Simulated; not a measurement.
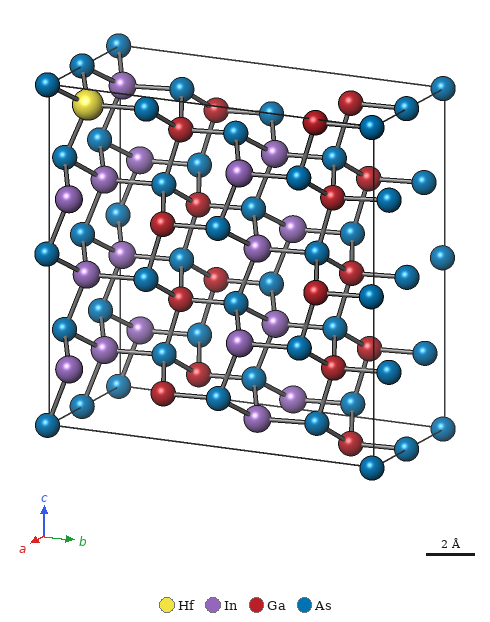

**Figure 1.** The input geometry (ball-and-stick view of the cell of the calculation, seen slightly off an axis). An atom can appear more than once, as a periodic image.

**Single-point calculation of HfIn$_{15}$Ga$_{16}$As$_{32}$ (part 1 of 2)**

The run: single-point calculation of HfIn$_{15}$Ga$_{16}$As$_{32}$ (defect cell, 64 atoms in the cell). Method and program: DFT PBE, scalar-relativistic, plane waves, PAW, spin-polarised.

The structure derives from a Materials Project entry.

**Input**
```yaml
crystal:
  lattice:
    - [4.22883, 7.324548, 0.0]
    - [0.0, -2.441516, -13.801021]
    - [-12.68649, 7.324548, -1.0e-06]
  atoms:
    - { symbol: Hf, position: [0.7673160617, 0.0681399062, 0.9223274189] }
    - { symbol: In, position: [0.2664511029, 0.0652261747, 0.9203742088] }
    - { symbol: In, position: [0.5150610676, 0.0641522421, 0.6725181805] }
    - { symbol: In, position: [0.3903730128, 0.5615072338, 0.7963179384] }
    - { symbol: In, position: [0.0175512521, 0.0642280455, 0.6724148505] }
    - { symbol: In, position: [0.8894925747, 0.5617364438, 0.7961003354] }
    - { symbol: In, position: [0.2655551436, 0.0642643815, 0.4227462] }
    - { symbol: In, position: [0.1401271367, 0.5627534377, 0.5465846443] }
    - { symbol: In, position: [0.7655503871, 0.0638983097, 0.4222478418] }
    - { symbol: In, position: [0.6403738897, 0.5631893195, 0.5471227368] }
    - { symbol: In, position: [0.0148696005, 0.0646655862, 0.1725216863] }
    - { symbol: In, position: [0.8908092211, 0.5634285854, 0.2974226123] }
    - { symbol: In, position: [0.5184403616, 0.0651199266, 0.172485431] }
    - { symbol: In, position: [0.3903669599, 0.5638043444, 0.2973554955] }
    - { symbol: In, position: [0.639428287, 0.5625837208, 0.0469503043] }
    - { symbol: In, position: [0.1403772126, 0.5630824264, 0.0466542101] }
    - { symbol: Ga, position: [0.9516385369, 0.8095514116, 0.9833706485] }
    - { symbol: Ga, position: [0.4532405806, 0.809395978, 0.9836222279] }
    - { symbol: Ga, position: [0.7027704768, 0.8088628762, 0.734282054] }
    - { symbol: Ga, position: [0.5758752891, 0.3127399235, 0.8578186087] }
    - { symbol: Ga, position: [0.2029548668, 0.8098672208, 0.7334016284] }
    - { symbol: Ga, position: [0.0800869421, 0.3130139909, 0.857975807] }
    - { symbol: Ga, position: [0.4526741168, 0.812154838, 0.484388519] }
    - { symbol: Ga, position: [0.3279043598, 0.3122347529, 0.6084432275] }
    - { symbol: Ga, position: [0.9531394483, 0.8117861237, 0.4845022491] }
    - { symbol: Ga, position: [0.8276330274, 0.3121623769, 0.6085074034] }
    - { symbol: Ga, position: [0.2032104595, 0.8125771094, 0.2341315825] }
    - { symbol: Ga, position: [0.0776836065, 0.3125229917, 0.3595863481] }
    - { symbol: Ga, position: [0.7029175394, 0.8115968579, 0.2347119341] }
    - { symbol: Ga, position: [0.5781413009, 0.3130484046, 0.3597785796] }
    - { symbol: Ga, position: [0.8283968988, 0.313608505, 0.1111515759] }
    - { symbol: Ga, position: [0.3278471318, 0.3132230482, 0.1096992069] }
    - { symbol: As, position: [0.9908194039, 0.9925281385, 0.9964552142] }
    - { symbol: As, position: [0.5053079185, 0.9928587733, 0.9964493307] }
    - { symbol: As, position: [0.7482615108, 0.9922850368, 0.7553501262] }
    - { symbol: As, position: [0.6225305547, 0.4919934154, 0.8747483679] }
    - { symbol: As, position: [0.2475714112, 0.9900775934, 0.7494924924] }
    - { symbol: As, position: [0.1220598281, 0.4924971451, 0.874513108] }
    - { symbol: As, position: [0.4978622918, 0.9922828113, 0.5001787813] }
    - { symbol: As, position: [0.3723765152, 0.4918639017, 0.6240605429] }
    - { symbol: As, position: [0.9970883705, 0.9918972183, 0.5001161015] }
    - { symbol: As, position: [0.8724064413, 0.4918128797, 0.6240343715] }
    - { symbol: As, position: [0.2487747482, 0.9930017686, 0.2484250826] }
    - { symbol: As, position: [0.1226955423, 0.4921407059, 0.3744241787] }
    - { symbol: As, position: [0.7481243085, 0.9917112491, 0.2496955165] }
    - { symbol: As, position: [0.622723339, 0.4929198604, 0.3746323195] }
    - { symbol: As, position: [0.8726344738, 0.493275852, 0.1245828644] }
    - { symbol: As, position: [0.3720197634, 0.4929695274, 0.1250102794] }
    - { symbol: As, position: [0.8143842671, 0.2587139047, 0.9383792635] }
    - { symbol: As, position: [0.3141328058, 0.2581374724, 0.9387159541] }
    - { symbol: As, position: [0.5639324183, 0.257362543, 0.6876766386] }
    - { symbol: As, position: [0.4390170777, 0.7555830331, 0.8130539265] }
    - { symbol: As, position: [0.0638365763, 0.2574469447, 0.6876719404] }
    - { symbol: As, position: [0.9394949765, 0.755530531, 0.8128825864] }
    - { symbol: As, position: [0.3138883985, 0.2574983808, 0.4378967912] }
    - { symbol: As, position: [0.1888586472, 0.7563066154, 0.5628657919] }
    - { symbol: As, position: [0.8137426641, 0.2572571678, 0.4379870464] }
    - { symbol: As, position: [0.6889357277, 0.7570348355, 0.5633561435] }
    - { symbol: As, position: [0.0643514666, 0.2578347218, 0.1884388611] }
    - { symbol: As, position: [0.9393802115, 0.7571813089, 0.3132976432] }
    - { symbol: As, position: [0.5638568162, 0.258412618, 0.1885446814] }
    - { symbol: As, position: [0.4388309529, 0.757492803, 0.3133600207] }
    - { symbol: As, position: [0.6890349656, 0.7564142028, 0.0637034192] }
    - { symbol: As, position: [0.1887951661, 0.7573668578, 0.0629759212] }
magnetization:
  spin_polarized: true
basis:
  ecutwfc: 420
  fft_grid_basis: typed
kpoints:
  mp_grid: { grid: [2, 1, 1] }
hamiltonian:
  xc: pbe
  pseudopotentials: { kind: paw }
scf:
  occupations: { method: gaussian, width: 0.05 }
  n_extra_bands: 23
output:
  forces: true
  stress: false
  eigenvalues: true
  bader: false
  write_density: false
  volumetric_format: npy
  populations: true
  band_densities:
    - { e_range: [-0.25, 0.25] }
    - { e_range: [-1.2, 0.0] }
    - { e_range: [0.0, 1.2] }
  dos:
    e_range: [-30, 8]
    de: 0.02
    method: { smearing: { sigma: 0.03, scheme: gaussian } }
    projected: { site_lists: { As: [As], Ga: [Ga], Hf: [Hf], In: [In] } }
checkpoint:
  read: start.run
  write: ck
  compress: false
  write_wavefunctions: false
  write_every: 100000
```

Run as:
```bash
dft run input.yaml --threads 8 --pin off --max-ram 16384MiB --backend cpu --events-out ev --progress --plain --runs-dir out
```

**What the program printed**
```
Warning: checkpoint.read: spin seed differs: saved d597cd3333fc…, current ec00cef56297…; the loaded state replaces the seed-built initial guess (but the starting_ns of a DFT+U solve that opens without the state's occupation matrices), so the run may converge into the producing seed's basin, or, where the symmetry group that follows from this deck's starting moments and starting_ns does not hold the saved magnetisation, lose that magnetisation at its first build. Where atoms have moved since the state was saved, this difference can also decide whether moments are moved with them. A self-consistent run of this deck without the state starts from its starting moments and, under a DFT+U term, its starting_ns
scf.n_extra_bands = 23 over 455 filled bands (N_el = 909.0): the run solves 478 bands
Engine: dft, aarch64-unknown-linux-gnu
Pseudopotentials: kind: paw
Pseudopotential: Hf, paw, valence charge 26, recommended cutoff 420 eV (normal), Hf.paw
Pseudopotential: In, paw, valence charge 13, recommended cutoff 420 eV (normal), In.paw
Pseudopotential: Ga, paw, valence charge 13, recommended cutoff 420 eV (normal), Ga.paw
Pseudopotential: As, paw, valence charge 15, recommended cutoff 420 eV (normal), As.paw
Functional definition: PBE
  parameter kappa = 0.804
  parameter beta = 0.06672455060314922
  exchange = pbe_x(kappa = kappa, mu = beta*pi^2/3)
  correlation = pbe_c(beta = beta)
Crystal: 64 atoms, lattice volume = 1709.906 Å³
Basis set: ecut = 420 eV, 33435 PW (Γ), exchange–correlation on 120×192×200 points (8 copies of the dense FFT grid, shifted against one another)
Bands: 478, of which v1, the nominal top of the filled ones, is band 455 counted from 1 (454 counted from 0)
Symmetry: 1 space group operations
Space group: P1 (ITA 1), of the structure as read, at distance tolerance 1.2e-4 Å
k-points: 2
Non-local potential: Hf, projectors of the file, l = 0: 3, l = 1: 2, l = 2: 2, l = 3: 3
Non-local potential: In, projectors of the file, l = 0: 2, l = 1: 2, l = 2: 2, l = 3: 2
Non-local potential: Ga, projectors of the file, l = 0: 2, l = 1: 2, l = 2: 3, l = 3: 1
Non-local potential: As, projectors of the file, l = 0: 2, l = 1: 2, l = 2: 3, l = 3: 1
PAW form: soft (Blöchl's): semilocal exchange-correlation on the pseudo side does not see the compensation charge
PAW one-centre angular grid: Hf, 590 points (default); XC on 64 Gauss nodes
PAW one-centre angular grid: In, 590 points (default); XC on 64 Gauss nodes
PAW one-centre angular grid: Ga, 590 points (default); XC on 64 Gauss nodes
PAW one-centre angular grid: As, 590 points (default); XC on 64 Gauss nodes
Initial density: read from a saved state, or passed on in memory by an earlier SCF of this step, an earlier step, the calling program or the single point that the run made first
Stability of the state it starts from, as read at its close in the collinear treatment: not read negative (Ritz values of 1 − χ₀K, real part plus size of imaginary part, from 0.90 to 0.94, by its mixing steps under no symmetry); its run was given moments
Initial wavefunctions: pseudopotential atomic-orbital guess
Functional: x = pbe(κ = 0.804, μ = 0.2195149727645171), c = pbe(β = 0.06672455060314922)
iter 1 solved again at ethr=6.90e-8 eV; its pass at ethr=3.10e-3 eV (dr2=6.28e-4 eV) is discarded
SCF iter   1: F=—  HF=-315630.152907 eV  |F-HF|=—  |Δ(HF+E_count)|=         —  Δρ=4.51e-7 (↑4.35e-7 ↓4.51e-7)  dr2=2.87e-8  dr2_m=8.45e-12  M=0.000 μB ∫|m|=0.000 μB  β_m=0.30  ethr=6.90e-8  ⟨swp⟩=3.0  Hψ=12382  notcnv=0
eigensolver tolerance schedule: the retry pair's looser diagonalisation over-reported the residual by 21858.30 of it (diagonalisation noise at 0.95 of the residual, at the tolerance the schedule requests for it); recorded, not acted on — ethr = c·dr2/N_el stays at c = 1.0e-1
preconditioner: auto → Resta (q_TF=auto, 2.456 Å⁻¹)  ε∞=4.2  [insulator: Δε(μ)=0.531 eV  Ē_g=12.016 eV  σ=0.050 eV  W_gap=1.00  n_scr=430 (ndim 8)  ℏωp=21.6 eV  f_vac=0.104  D(μ)=0.00/eV (n_scr^D=0)  ε∞_Penn≈4.2]
spin=Collinear: Resta preconditioning applied to the charge; magnetization (m = ρ↑ − ρ↓) channel mixes plain (no charge-response kernel on spin).
SCF iter   2: F=—  HF=-315630.152758 eV  |F-HF|=—  |Δ(HF+E_count)|=   1.48e-4  Δρ=2.20e-7 (↑2.20e-7 ↓2.19e-7)  dr2=6.79e-9  dr2_m=5.41e-12  M=0.000 μB ∫|m|=0.000 μB  β_m=0.35  ethr=3.16e-12  ⟨swp⟩=6.0  Hψ=9130  notcnv=0
SCF iter   3: F=-315630.152758 eV  HF=-315630.152758 eV  |F-HF|=6.05e-9  |Δ(HF+E_count)|=   3.14e-9  Δρ=1.66e-7 (↑1.66e-7 ↓1.65e-7)  dr2=3.71e-9  dr2_m=3.13e-12  M=0.000 μB ∫|m|=0.000 μB  ethr=1.00e-12  ⟨swp⟩=1.0  Hψ=4000  notcnv=0
SCF 1 converged in 3 iterations: F = -315630.152758 eV  dr2 = 3.71e-9
  greatest PAW one-centre occupation: 0.999 electrons in one spin orbital (limit 2), on the As atom at site 32 (counted from 0), in its partial waves of l = 2
NSCF: frozen V_eff on 2 k-points
SCF converged after 3 iterations
Magnetization: 0.0000 μB (454.5000 up, 454.5000 down)
Absolute magnetization: 0.0000 μB (∫|ρ↑−ρ↓|, with the PAW one-centre terms)
Spin contamination: 0.0000 ħ² per cell (⟨S²⟩ above its minimum at these occupations)
Per-site moments (μB) at R_I (Å): [(-1.0490932192015823e-6, 1.0625178429074227), (9.354176332275164e-9, 1.0828485866852446), (1.2945944737026701e-8, 1.0852938740119238), (1.1452293898831869e-8, 1.0811604665034653), (1.1388614373728037e-8, 1.0858729882041593), (2.5781399979640347e-9, 1.080538751693196), (6.627848390199352e-9, 1.0884221824984166), (1.6916869762191141e-9, 1.0821976473141206), (-7.330976999929076e-11, 1.0870187116185313), (-5.25996110087963e-10, 1.0834863082215072), (9.47866998772215e-9, 1.0850104774377252), (-3.7490627333658017e-10, 1.0839075805777603), (8.160504072101041e-9, 1.084900700406141), (-2.4099433181638654e-10, 1.0836022880465332), (-9.012823777848798e-10, 1.0823962815817614), (2.9001214715289257e-9, 1.0820460570352417), (8.665719927123503e-9, 1.0420057430862482), (1.2840335055605169e-8, 1.0447691978313873), (1.113353939418677e-9, 1.0447932318255746), (1.4457810121123298e-8, 1.0205672233643865), (1.7404498778037608e-9, 1.0259450800681), (1.8871341532797452e-8, 1.0218780945242165), (-2.512707272959573e-9, 1.0254653233057964), (-2.1512371996604614e-9, 1.0226232177273018), (-4.4520745610158435e-9, 1.0253716852918235), (2.0666243692048295e-9, 1.02274179135502), (-9.68240449872897e-9, 1.027154393255923), (6.256976471275544e-10, 1.0225498644346933), (-3.5986423464060986e-9, 1.025377235917224), (-2.4876035243030344e-9, 1.0239952356839224), (6.626751045119865e-9, 1.0228771790214093), (1.250764163177996e-9, 1.023287981935292), (2.591719469129185e-7, 1.0420057430862482), (2.652898624901475e-7, 1.0447691978313873), (2.538966537350912e-7, 1.0447932318255746), (1.4579073177389745e-8, 1.0205672233643865), (3.0417524528157013e-8, 1.0259450800681), (1.2502369862807287e-8, 1.0218780945242165), (3.065866908987642e-8, 1.0254653233057964), (1.92290833561812e-9, 1.0226232177273018), (3.775100033392692e-8, 1.0253716852918235), (3.333743140034206e-9, 1.02274179135502), (6.67074720483809e-8, 1.027154393255923), (-1.7811273984384363e-9, 1.0225498644346933), (1.664582750460604e-8, 1.025377235917224), (9.7533305415838e-9, 1.0239952356839224), (3.1387860742815514e-8, 1.0228771790214093), (1.1591969390043565e-8, 1.023287981935292), (2.5606823783934533e-7, 1.0633376821289686), (2.2628377444648483e-9, 1.0532399729015098), (-3.628244467998649e-9, 1.048766895835804), (1.8864225654540546e-8, 1.0493235677895216), (-5.235294193589824e-9, 1.0499449791002864), (1.1856559288835707e-8, 1.049113408550677), (2.175719516146945e-9, 1.0502973357931058), (7.086774436175298e-10, 1.0488383896410618), (2.3266834156878123e-9, 1.0503508017618322), (2.097881435553052e-8, 1.04911390170505), (-7.97789912572887e-9, 1.0516934771172406), (1.9882485976319617e-8, 1.0532700292556765), (-2.297155207484574e-9, 1.05331074236283), (1.1132631218131185e-8, 1.0529896718474296), (2.3209790740384564e-8, 1.0519371388281051), (5.602407351837049e-8, 1.0524187545831467)]
Free energy (F): -315630.152758 eV
Harris-Foulkes:  -315630.152758 eV  (|F-HF|=6.05e-9)
Internal energy: -315630.152758 eV  (E = F + TS)
E sigma→0 (E₀):  -315630.152758 eV
Fermi energy:    7.589335 eV
--- Per-component energies (eV) ---
  E_band       = -10744.440621
  E_kinetic    = 9195.600743
  E_local      = -124744.688148  (includes V_loc(G=0)·N_el)
  E_nonlocal   = -10398.853249
  E_hartree    = 61351.179068
  E_xc         = -7149.868689
  E_vxc        = -5192.867223  (∫ρ·V_xc dr)
  E_paw        = -159812.656628  (= ΣΔE_a)
  E_vpaw       = -2305.994476  (= ΣTr[D̂ρ^β])
  E_aug_tail   = -0.001043  (compensation charges beyond the density's cutoff)
  E_ewald      = -84070.864812
  E_smearing   = -0.000000  (= −TS)
  E_closure    = 0.000000  (closes the sum)
  Σ components = -315630.152758   (vs F -315630.152758, Δ=0.00e0)
--- Forces (eV/Å), atoms counted from 1 ---
  atom   1  Hf    -0.00856936    -0.01386719     0.00755195
  atom   2  In    -0.01100733    -0.01677374    -0.00151038
  atom   3  In    -0.00302741    -0.01207272    -0.00520374
  atom   4  In     0.00031310    -0.00032565    -0.00232465
  atom   5  In    -0.00674364    -0.00395422     0.00210561
  atom   6  In     0.00291562     0.00045021    -0.00023624
  atom   7  In     0.00150756    -0.00198987     0.00424163
  atom   8  In     0.00035516     0.00141069     0.00046501
  atom   9  In     0.00096036    -0.00027880     0.00137990
  atom  10  In     0.00032859    -0.00287225    -0.00086152
  atom  11  In     0.00976951    -0.00674363     0.00433103
  atom  12  In     0.00231460    -0.00059848    -0.00223612
  atom  13  In    -0.00237246     0.00123409    -0.00283231
  atom  14  In    -0.00215192     0.00158271    -0.00164400
  atom  15  In    -0.00231997     0.00101627     0.00238805
  atom  16  In    -0.00108914    -0.00054763     0.00139318
  atom  17  Ga     0.00646896    -0.00180084     0.02764378
  atom  18  Ga     0.00134968    -0.00590816     0.01642481
  atom  19  Ga     0.00204481    -0.00552546    -0.00273533
  atom  20  Ga    -0.00077421     0.00237474    -0.00329718
  atom  21  Ga     0.00472491    -0.00062274     0.00102593
  atom  22  Ga    -0.00001447    -0.00006649    -0.00108761
  atom  23  Ga    -0.00038551    -0.00212531    -0.00112709
  atom  24  Ga     0.00668528    -0.00446861    -0.00049070
  atom  25  Ga     0.00159440     0.00270178    -0.00356793
  atom  26  Ga     0.00569531    -0.00127422    -0.00049458
  atom  27  Ga    -0.00344241     0.00229582    -0.00506769
  atom  28  Ga     0.00565864    -0.00082569    -0.00194618
  atom  29  Ga    -0.00118620     0.00141200    -0.00213100
  atom  30  Ga     0.00189405    -0.00153012    -0.00106873
  atom  31  Ga     0.00395061    -0.00014519    -0.00144581
  atom  32  Ga    -0.00066527     0.00014265    -0.00220689
  atom  33  As     0.00001744     0.01162552    -0.02735515
  atom  34  As     0.02011137     0.01907396    -0.01177929
  atom  35  As    -0.00435938     0.01919833     0.00191050
  atom  36  As    -0.00026159    -0.00238427     0.00233690
  atom  37  As     0.00216143     0.00639299    -0.00254779
  atom  38  As     0.00044117     0.00097556     0.00316751
  atom  39  As    -0.00078555     0.00392254    -0.00076850
  atom  40  As    -0.00069671     0.00008271     0.00098333
  atom  41  As    -0.00021453     0.00036230    -0.00029804
  atom  42  As    -0.00234334     0.00040458     0.00279371
  atom  43  As     0.00039579     0.00066715    -0.00065581
  atom  44  As    -0.00176389     0.00095918     0.00175211
  atom  45  As    -0.00007109    -0.00147106    -0.00025717
  atom  46  As    -0.00111221     0.00025625     0.00118617
  atom  47  As    -0.00214092     0.00101934     0.00361960
  atom  48  As     0.00106885    -0.00015333     0.00412345
  atom  49  As    -0.00111666    -0.00256561    -0.00025509
  atom  50  As     0.00498622     0.00030047     0.00164105
  atom  51  As    -0.00304433     0.00197104     0.00230500
  atom  52  As    -0.00265041     0.00291819    -0.00434789
  atom  53  As    -0.00285773     0.00227435     0.00104063
  atom  54  As    -0.00483778     0.00173645    -0.00129417
  atom  55  As    -0.00432037     0.00284720    -0.00130170
  atom  56  As    -0.00331132     0.00090439    -0.00175286
  atom  57  As    -0.00453196     0.00074373     0.00090891
  atom  58  As    -0.00588248     0.00322464    -0.00037295
  atom  59  As    -0.00411951     0.00004890     0.00105984
```

Timing: the run behind this (64 atoms in its input, 3 SCF iterations) needed 9.4 min (wall time) on 8 threads of Arm Neoverse V2, with a peak memory of 14 GiB. The host was shared with other jobs. The program was a development build.
